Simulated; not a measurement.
# Phonon dispersion of Tl by LDA, PBE+D3(BJ) and PBE

Tl in the hexagonal space group P6₃/mmc. Each set was computed at the lattice constants that its functional gives at zero pressure. All runs share their settings: phonons by linear response on a 3 × 3 × 2 mesh of wavevectors (a plane-wave cutoff of 420 eV and 18 × 18 × 10 k-points).

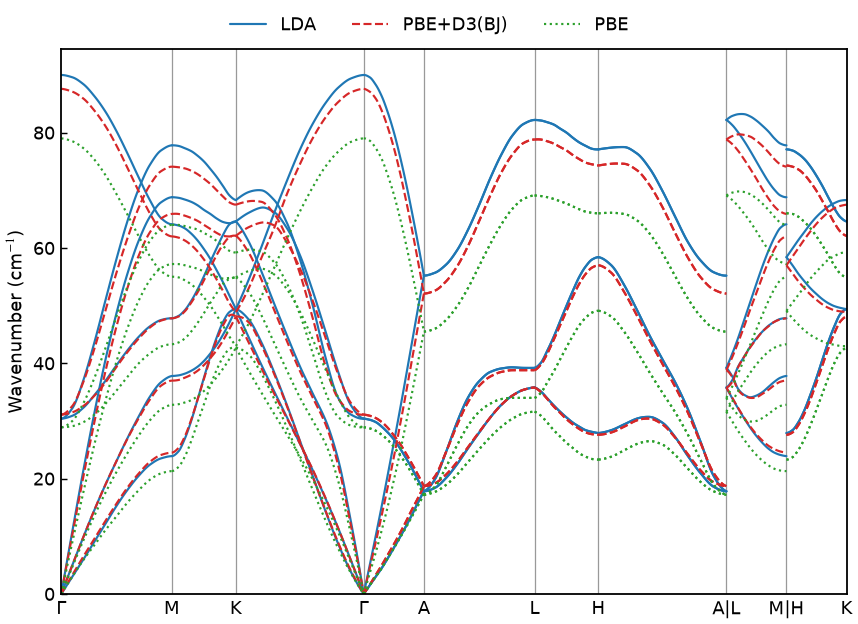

```
functional            lattice constants  highest frequency on the path
       LDA  a = 3.406 Å and c = 5.431 Å                      90.0 cm⁻¹
PBE+D3(BJ)  a = 3.505 Å and c = 5.566 Å                      87.6 cm⁻¹
       PBE  a = 3.586 Å and c = 5.645 Å                      79.0 cm⁻¹
```

LDA has the smallest cell and the highest top frequency, PBE the largest cell and the lowest: 15.2 % more volume goes with a top frequency 12.2 % lower. At H the lowest branch lies at 27.9 cm⁻¹ (LDA), 27.6 cm⁻¹ (PBE+D3(BJ)) and 23.3 cm⁻¹ (PBE).

Measured cost of the runs behind these results (DFPT phonons, Tl, 2 atoms, k-mesh 18×18×10, cutoff 420 eV, q-mesh 3×3×2), on shared hosts:

| level | hardware | wall time |
| --- | --- | --- |
| LDA | 4 threads of Intel Xeon at 2.50GHz (Skylake/Cascade Lake) | 6.9 min |
| PBE+D3(BJ) | 4 threads of AMD EPYC (Zen 3) | 8.7 min |
| PBE | 4 threads of Intel Xeon at 2.70GHz | 4.5 min |
